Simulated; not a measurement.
Al9C: single-point calculation

- system: Al9C (slab, 10 atoms in the cell)
- method: DFT, LDA, plane waves, PAW, no spin polarisation (unnamed code)

The structure derives from a Materials Project entry.

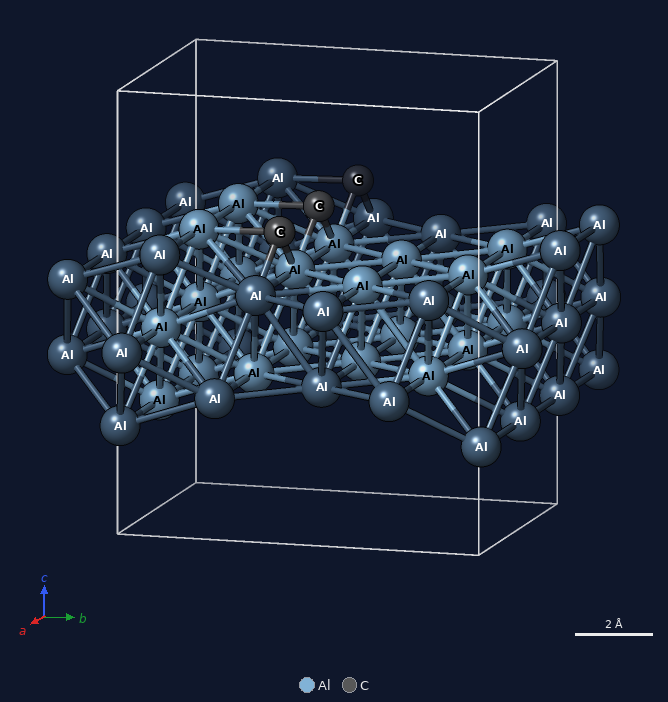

The structure as given in the input (ball-and-stick view of the 2 × 1 repeat of the cell, with the vacuum cut short, seen slightly off an axis; neighbours outside the cell are drawn fainter).

**Input**
```yaml
crystal:
  lattice:
    - [2.8143536326, 0.0, 0.0]
    - [-1.4071768163, 9.5634256248, 0.0]
    - [0.0, 0.0, 20.2131463436]
  atoms:
    - { symbol: Al, position: [0.5324759326, 0.0649518653, 0.1978910127] }
    - { symbol: Al, position: [0.6710075713, 0.3420151426, 0.2464736538] }
    - { symbol: Al, position: [0.298713899, 0.597427798, 0.2561901821] }
    - { symbol: Al, position: [0.9264202268, 0.8528404535, 0.2659067103] }
    - { symbol: Al, position: [0.0640981818, 0.1277695599, 0.3147082984] }
    - { symbol: Al, position: [0.2001433748, 0.404122731, 0.3697774342] }
    - { symbol: Al, position: [0.8288160561, 0.6593603481, 0.3773112602] }
    - { symbol: Al, position: [0.4528633001, 0.9111083554, 0.3861169009] }
    - { symbol: Al, position: [0.5927179094, 0.1815339305, 0.4310633385] }
    - { symbol: C, position: [0.8427179094, 0.4315339305, 0.4432841984] }
basis:
  ecutwfc: 420
kpoints:
  mp_grid: { grid: [10, 3, 1] }
hamiltonian:
  xc: lda
  pseudopotentials: { kind: paw, source: jth }
scf:
  occupations: { method: gaussian, width: 0.1 }
  lower_state_search: "off"
output:
  forces: true
  eigenvalues: true
efield:
  axis: 3
  dipole_correction: true
  ramp_width: 0.04
```

Run on 1 thread of Intel Xeon (Sapphire Rapids), 32 GiB of memory available, shared host.

Command:
```bash
dft run input.yaml --threads 1 --pin off --max-ram 3072MiB --backend cpu --events-out ev --progress --plain --runs-dir out
```

**The program's output**
```
Warning: basis.ecutwfc = 420 eV is below the records' recommended 780 eV, and the density's cutoff is lower with it unless basis.ecutrho_ratio is high enough to keep the records' density cutoff: compare with a run at a higher cutoff
Warning: [file] the checks of this Al dataset prove no rule for summing its radial tables, as where they were carried onto another mesh than they were made on, and Gregory's rule is taken, under which a leading mesh point left out moves its sums only by what lay on the interval it spanned. That does not make them correct, and they differ from Quantum ESPRESSO's on this file; a re-export a fraction of a mesh step off can move them. hamiltonian.pseudopotentials.radial_quadrature: simpson_from_first_knot sums it by `pw.x`'s rule; on a PAW file no value gives `pw.x`'s numbers. What more to know: hamiltonian.pseudopotentials.radial_quadrature, in the input reference
Warning: [file] the checks of this C dataset prove no rule for summing its radial tables, as where they were carried onto another mesh than they were made on, and Gregory's rule is taken, under which a leading mesh point left out moves its sums only by what lay on the interval it spanned. That does not make them correct, and they differ from Quantum ESPRESSO's on this file; a re-export a fraction of a mesh step off can move them. hamiltonian.pseudopotentials.radial_quadrature: simpson_from_first_knot sums it by `pw.x`'s rule; on a PAW file no value gives `pw.x`'s numbers. What more to know: hamiltonian.pseudopotentials.radial_quadrature, in the input reference
Engine: dft, x86_64-unknown-linux-gnu
Pseudopotentials: kind: paw
Pseudopotential: Al, paw, valence charge 3, recommended cutoff 570 eV (normal), Al.paw
Pseudopotential: C, paw, valence charge 4, recommended cutoff 780 eV (normal), C.paw
Functional definition: SPW92
  exchange = slater_x
  correlation = pw_c
Crystal: 10 atoms, lattice volume = 544.034 Å³
Basis set: ecut = 420 eV, 10649 PW (Γ)
Bands: 26, of which v1, the nominal top of the filled ones, is band 16 counted from 1 (15 counted from 0)
Symmetry: 1 space group operations
Space group: P1 (ITA 1), of the structure as read, at distance tolerance 8.2e-5 Å
k-points: 16 of 30 (time reversal used)
Non-local potential: Al, projectors of the file, l = 0: 2, l = 1: 2
Non-local potential: C, projectors of the file, l = 0: 2, l = 1: 2
PAW form: compensated (Kresse and Joubert's): semilocal exchange-correlation on the pseudo side sees the compensation charge
PAW one-centre angular grid: Al, 110 points (default); XC on 64 Gauss nodes
PAW one-centre angular grid: C, 110 points (default); XC on 64 Gauss nodes
Initial density: superposition of atomic densities (neutral atoms: chi_scale 0, normalization atom)
Initial wavefunctions: pseudopotential atomic-orbital guess
Functional: x = slater, c = lda
SCF iter   1: F=—  HF=-4844.968151 eV  |F-HF|=—  |Δ(HF+E_count)|=         —  Δρ=3.98e-2  dr2=3.57e1  ethr=3.10e-3  p=-0.000 e·Å  D=-1.59e-8 V/Å  ΔV_dip=0.00 eV  dr2_dipole=4.23e0  V_vac-E_F(+/−)=6.91/6.91 eV  ⟨swp⟩=11.7  Hψ=4006  notcnv=0
efield: sawtooth ramp at fractional position 0.8006 (placed from the atoms, in the widest stretch of the axis that holds none; the zero of the levels goes with the place), width 0.0400; the density the first Hamiltonian is built on has a dipole p = -0.000 e·Å; the dipole correction subtracts the counter field D = -1.59e-8 V/Å, which shifts the + side's vacuum level by +0.00 eV against the − side's; the planar-averaged density in the ramp window peaks in size at 2.5e-8 e/Å³
preconditioner: auto → LDOS  [metal: Δε(μ)=0.008 eV  Ē_g=6.705 eV  σ=0.100 eV  W_gap=0.04  n_scr=46 (ndim 8)  ℏωp=8.8 eV  f_vac=0.547  D(μ)=5.54/eV (n_scr^D=28)  β→1.0]
SCF iter   2: F=—  HF=-4842.239874 eV  |F-HF|=—  |Δ(HF+E_count)|=    2.73e0  Δρ=2.66e-2  dr2=1.50e1  ethr=3.10e-3  p=-0.160 e·Å  D=-5.33e-2 V/Å  ΔV_dip=1.08 eV  dr2_dipole=1.78e0  V_vac-E_F(+/−)=5.54/4.46 eV  ⟨swp⟩=4.9  Hψ=1196  notcnv=0  defer=59
SCF iter   3: F=—  HF=-4841.144844 eV  |F-HF|=—  |Δ(HF+E_count)|=    1.10e0  Δρ=4.93e-3  dr2=3.35e-1  ethr=3.10e-3  p=-0.101 e·Å  D=-3.35e-2 V/Å  ΔV_dip=0.68 eV  dr2_dipole=5.23e-2  V_vac-E_F(+/−)=5.34/4.67 eV  ⟨swp⟩=2.4  Hψ=847  notcnv=0  defer=62
SCF iter   4: F=—  HF=-4841.100219 eV  |F-HF|=—  |Δ(HF+E_count)|=   4.46e-2  Δρ=1.20e-3  dr2=1.42e-2  ethr=1.08e-3  p=-0.133 e·Å  D=-4.42e-2 V/Å  ΔV_dip=0.89 eV  dr2_dipole=6.60e-4  V_vac-E_F(+/−)=5.32/4.42 eV  ⟨swp⟩=2.4  Hψ=550  notcnv=0  defer=61
SCF iter   5: F=—  HF=-4841.098304 eV  |F-HF|=—  |Δ(HF+E_count)|=   1.92e-3  Δρ=2.86e-4  dr2=5.80e-4  ethr=4.58e-5  p=-0.133 e·Å  D=-4.41e-2 V/Å  ΔV_dip=0.89 eV  dr2_dipole=7.44e-6  V_vac-E_F(+/−)=5.28/4.38 eV  ⟨swp⟩=2.1  Hψ=608  notcnv=0  defer=61
SCF iter   6: F=—  HF=-4841.098396 eV  |F-HF|=—  |Δ(HF+E_count)|=   9.27e-5  Δρ=6.08e-5  dr2=2.04e-5  ethr=1.87e-6  p=-0.132 e·Å  D=-4.39e-2 V/Å  ΔV_dip=0.89 eV  dr2_dipole=5.22e-7  V_vac-E_F(+/−)=5.27/4.38 eV  ⟨swp⟩=3.1  Hψ=667  notcnv=0  defer=61
SCF iter   7: F=—  HF=-4841.098443 eV  |F-HF|=—  |Δ(HF+E_count)|=   4.65e-5  Δρ=1.69e-5  dr2=1.73e-6  ethr=6.59e-8  p=-0.132 e·Å  D=-4.39e-2 V/Å  ΔV_dip=0.89 eV  dr2_dipole=3.42e-8  V_vac-E_F(+/−)=5.27/4.38 eV  ⟨swp⟩=2.4  Hψ=715  notcnv=0  defer=61
SCF iter   8: F=—  HF=-4841.098443 eV  |F-HF|=—  |Δ(HF+E_count)|=   2.60e-7  Δρ=3.57e-6  dr2=1.02e-7  ethr=5.58e-9  p=-0.132 e·Å  D=-4.39e-2 V/Å  ΔV_dip=0.89 eV  dr2_dipole=4.76e-9  V_vac-E_F(+/−)=5.27/4.38 eV  ⟨swp⟩=2.6  Hψ=637  notcnv=0  defer=61
SCF iter   9: F=-4841.098443 eV  HF=-4841.098443 eV  |F-HF|=2.88e-9  |Δ(HF+E_count)|=   7.62e-9  Δρ=7.12e-7  dr2=4.82e-9  ethr=3.23e-10  p=-0.132 e·Å  D=-4.39e-2 V/Å  ΔV_dip=0.89 eV  dr2_dipole=4.35e-10  V_vac-E_F(+/−)=5.27/4.38 eV  ⟨swp⟩=22.3  Hψ=3718  notcnv=0
SCF 1 converged in 9 iterations: F = -4841.098443 eV  dr2 = 4.82e-9
  greatest PAW one-centre occupation: 0.500 electrons in one spin orbital (limit 2), on the C atom at site 9 (counted from 0), in its partial waves of l = 0
SCF converged after 9 iterations
Free energy (F): -4841.098443 eV
Harris-Foulkes:  -4841.098443 eV  (|F-HF|=2.88e-9)
Internal energy: -4841.074705 eV  (E = F + TS)
E sigma→0 (E₀):  -4841.086574 eV
Entropy (-TS):   -0.023738 eV (-2.374 meV/atom)
Fermi energy:    -1.170016 eV
Dipole field:    D = -0.043961 V/Å  (p = -0.132170 e·Å, saw-weighted, corrected)
Work function:   Φ+ = 5.2709 eV   Φ− = 4.3823 eV
Levels:          The Fermi level and band energies are counted from a zero that moves with the ramp; work functions are not
--- Per-component energies (eV) ---
  E_band       = -166.681255
  E_kinetic    = 274.101009
  E_local      = -5547.936348  (includes V_loc(G=0)·N_el)
  E_nonlocal   = 166.442491
  E_hartree    = 2646.005598
  E_xc         = -308.607623
  E_vxc        = -315.139356  (∫ρ·V_xc dr)
  E_paw        = -4151.365096  (= ΣΔE_a)
  E_vpaw       = -36.494330  (= ΣTr[D̂ρ^β])
  E_aug_tail   = -0.000336  (compensation charges beyond the density's cutoff)
  E_efield     = 0.002905  (sawtooth field / dipole correction)
  E_vefield    = 0.335690  (∫n·V_field dr)
  E_ewald      = 2080.282696
  E_smearing   = -0.023738  (= −TS)
  E_closure    = 0.000000  (closes the sum)
  Σ components = -4841.098443   (vs F -4841.098443, Δ=0.00e0)
--- Forces (eV/Å), atoms counted from 1 ---
  atom   1  Al    -0.01537299     0.17333907     0.00770069
  atom   2  Al    -0.04750558     0.03514046     0.02861859
  atom   3  Al     0.01827965    -0.08826125     0.17870641
  atom   4  Al     0.00482674    -0.08411902    -0.13738412
  atom   5  Al     0.05126850     0.04463681     0.05017154
  atom   6  Al     1.96875547    -0.18370954    -1.14689040
  atom   7  Al     0.15949906    -0.64235753     0.59467970
  atom   8  Al     0.02131253    -0.10407447    -0.00233034
  atom   9  Al     0.18731679     1.08699996     0.42067875
  atom  10  C     -2.34790659    -0.22194083    -0.02848317
  max |Σ_I F_I| component: 3.45e-2 eV/Å
--- Band table (eV; the first three rows and the last of 16) ---
  k-point 0: bands = ["-12.7335", "-11.0663", "-9.9135", "-9.4498", "-8.6308", "-7.3795", "-6.0825", "-5.6977", "-5.4341", "-4.9170", "-3.7138", "-3.2038", "-2.9978", "-2.5397", "-2.2635", "-0.4624", "-0.0642", "0.2896", "0.7941", "1.3506", "1.4430", "2.1858", "2.3612", "2.8784", "3.0828", "3.5143"]
  k-point 1: bands = ["-12.7170", "-11.1122", "-10.2071", "-8.8153", "-8.6030", "-7.2864", "-6.9469", "-5.9673", "-5.3571", "-4.6574", "-3.5615", "-3.0540", "-2.6535", "-2.2329", "-1.7529", "-1.0128", "-0.4321", "0.3466", "0.6881", "0.9686", "1.1163", "1.4813", "2.5706", "2.9059", "3.1563", "3.4363"]
  k-point 2: bands = ["-12.5841", "-10.8908", "-9.7518", "-9.2363", "-8.4603", "-7.1894", "-5.9362", "-5.5955", "-5.2250", "-4.6958", "-3.5516", "-3.1229", "-2.7867", "-2.3206", "-2.1108", "-0.5050", "-0.2248", "0.3100", "0.6602", "1.4417", "1.5975", "2.0901", "2.5961", "2.8757", "3.0735", "3.5962"]
  k-point 15: bands = ["-10.3570", "-6.9926", "-6.6084", "-6.3319", "-5.5574", "-5.3197", "-4.8676", "-4.4034", "-4.1250", "-3.8548", "-3.3397", "-3.1120", "-2.7022", "-2.0265", "-1.7940", "-1.2472", "-1.0485", "-0.9264", "-0.6969", "-0.1261", "0.1299", "0.6034", "1.1147", "1.3918", "1.5381", "1.7041"]
```

**Key numbers**

| quantity | value |
| --- | --- |
| outcome | converged |
| electrons treated | 31 |
| free energy | −4841.0984 eV |
| Fermi energy | −1.170 eV |
| gap on the k-point mesh | none (metallic) |
| largest force (length of the vector) | 2.359 eV/Å |
| wall time | 15 s |
| peak memory | 0.62 GiB |

**Remarks**

Settings chosen away from the usual ones: hamiltonian.pseudopotentials set to {"kind": "paw", "source": "jth"}; scf.lower_state_search set to off. These settings are looser than, or depart from, a standard set-up, so the numbers are not reference values for this system. Notes on the run: the cutoff is below the recommended one.
